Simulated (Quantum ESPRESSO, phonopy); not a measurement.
# Al: static energy against volume, fitted and tested on a withheld row

System: Al, 1 Al in the cell, space group Fm-3m. From the study “Grüneisen parameters and expansion of Al (Fm-3m)”.

Method: DFT LDA, scalar-relativistic, plane waves, GBRV ultrasoft pseudopotentials (Quantum ESPRESSO 7.5). Settings shared by all rows: cutoff 40 Ry. The q-mesh is coarse, and the expansion can converge slowly with it.

The table, with one value held back:

```csv
volume (Å³/atom),static energy (meV/atom)
15.325,3.94
15.562,?
15.799,0.00
16.036,0.90
16.273,3.52
16.589,9.37
```

Fit the rows given and predict the static energy at volume = 15.562 Å³/atom.

**Law.** Energy against volume follows the Birch–Murnaghan form, which is a polynomial in the Eulerian strain: second order (which fixes B′ at 4), a parabola in t = (V/16.036)^(−2/3) − 1. In symbols, E = c0 + c1 t + c2 t², with static energy in meV/atom.

**Fit.** Least squares on 5 rows gives c0 = 0.90132, c1 = -178.037 and c2 = 9017.86.

```
volume (Å³/atom)           t  computed    fit  computed − fit
          15.325    0.030695      3.94  3.933           0.007
          15.799   0.0099758      0.00  0.023          -0.023
          16.036           0      0.90  0.901          -0.001
          16.273  -0.0097331      3.52  3.488           0.032
          16.589   -0.022349      9.37  9.384          -0.014
```

The slope vanishes at t = 0.009871, so the minimum lies at V = 16.036 × (1 + t)^(−3/2) = 15.8 Å³/atom. There B = V d²E/dV² = (4/9)(1 + t)² (d²E/dt²) / V = 82.9 GPa.

**Prediction.** At volume = 15.562 Å³/atom, t = 0.020204, so the law predicts 0.985 meV/atom. The computed value is 0.97 meV/atom, 0.015 below the prediction. The row lies between fitted rows, so this is an interpolation. The miss is about equal to the rms residual of the fit, 0.019.

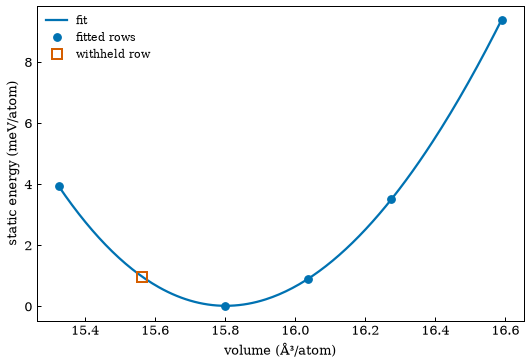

The rows, the fitted law and the withheld row.

Wall times in the study that this comes from, which may hold more runs than are used here (Quantum ESPRESSO's pw.x, LDA, Al, cutoff 40 Ry), all on 8 MPI ranks of Intel Xeon Platinum 8488C (Sapphire Rapids), shared host:

| run | atoms | k-mesh | supercell | runs | wall time |
| --- | --- | --- | --- | --- | --- |
| SCF | 1 | 8×8×8 | – | 1 | 1.4 s |
| cell relaxation | 1 | 16×16×16 | – | 1 | 4.2 s |
| SCF | 1 | 16×16×16 | – | 6 | 1.9 to 2 s each |
| SCF | 27 in the unit cell | 5×5×5 | 3×3×3 | 6 | 69 s to 2 min each |

[Logs are printed without paths, hosts, clocks, repeated set-up lines and the standing remarks that a program may print on its own settings, such as how far it seeks lower states.]

[Hosts, paths, dates, database ids (printed as entryN), source tags and the programs' standing remarks are cut or masked in the printed files.]

[A step with changed settings may run another functional than the one named; its input shows which.]
